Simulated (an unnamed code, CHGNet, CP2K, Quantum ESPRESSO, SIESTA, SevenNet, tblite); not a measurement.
# Which run comes nearest? P2_1/m (COD entry) CsBC2F8, displaced supercell (96 atoms)

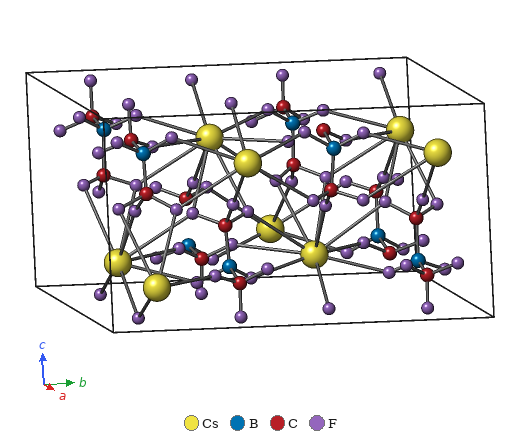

The cell (caesium yellow, boron blue, carbon red, fluorine purple). Some periodic images of atoms are drawn too.

The cell holds 96 atoms: 8 Cs, 8 B, 16 C and 64 F. Cell: a = 11.916 Å, b = 15.256 Å, c = 8.300 Å, α = 90.0°, β = 100.5°, γ = 90.0°. It derives from CsBC2F8 (P2_1/m (measured, COD)), repeated 2×2×1. P2_1/m (COD entry) CsBC2F8 (cell 5.958, 7.628, 8.3, 90, 100.5, 90), 2 x 2 x 1 conventional cells; every coordinate displaced by a Gaussian of 0.05 Å. Then every atom was moved at random, 0.05 Å r.m.s. a Cartesian component.

Geometry: as in the input.

The reference, a calculation:

| Property | Result |
| --- | --- |
| method | Kohn-Sham DFT, PBE, PAW, plane waves (unnamed code); cutoff 420 eV, Γ point, fermi-dirac smearing of 0.05 eV; PAW set soft_2 |
| r.m.s. force component | 2.544 eV/Å |
| longest force | 17.36 eV/Å |
| pressure | 5.854 GPa |
| gap (highest filled to lowest empty level) | 4.789 eV |
| SCF cycles | 9 |
| time | 22 s on 4 threads of Arm Neoverse V2, shared host |
| CPU time | 84 s |

Runs, in no order:
A. QE PBE, sssp-1.3.0-efficiency, 60/480 Ry: Kohn-Sham DFT, PBE, SSSP efficiency 1.3.0 pseudopotentials, plane waves
B. tblite GFN1-xTB: GFN1-xTB tight binding, diagonalisation
C. SIESTA PBE, DZP, shift 0.01 Ry, mesh 200 Ry: Kohn-Sham DFT, PBE, PseudoDojo 0.4.1 norm-conserving pseudopotentials (converted to PSML), numerical atomic orbitals (DZP), diagonalisation

Q: Order them from the smallest to the largest r.m.s. force difference.

A, C, B.

```tsv
run	Δ force, r.m.s. (meV/Å)	share of r.m.s. force (%)
A. QE PBE, sssp-1.3.0-efficiency, 60/480 Ry	192	7.54
C. SIESTA PBE, DZP, shift 0.01 Ry, mesh 200 Ry	323	12.7
B. tblite GFN1-xTB	493	19.4
```

Periodic xTB results under one method name differ between programs and library versions. The published positions, changed by the recipe (random displacements or longer bonds to H), lie far from the minimum at this level of theory. The electronic-structure runs sample only Γ, in a cell whose shortest periodic width is 8 Å.

[Logs are printed without paths, hosts, clocks, repeated set-up lines and the standing remarks that a program may print on its own settings, such as how far it seeks lower states.]

[Hosts, paths, dates, database ids (printed as entryN), source tags and the programs' standing remarks are cut or masked in the printed files.]

[This study's Quantum ESPRESSO runs used version 7.5.]
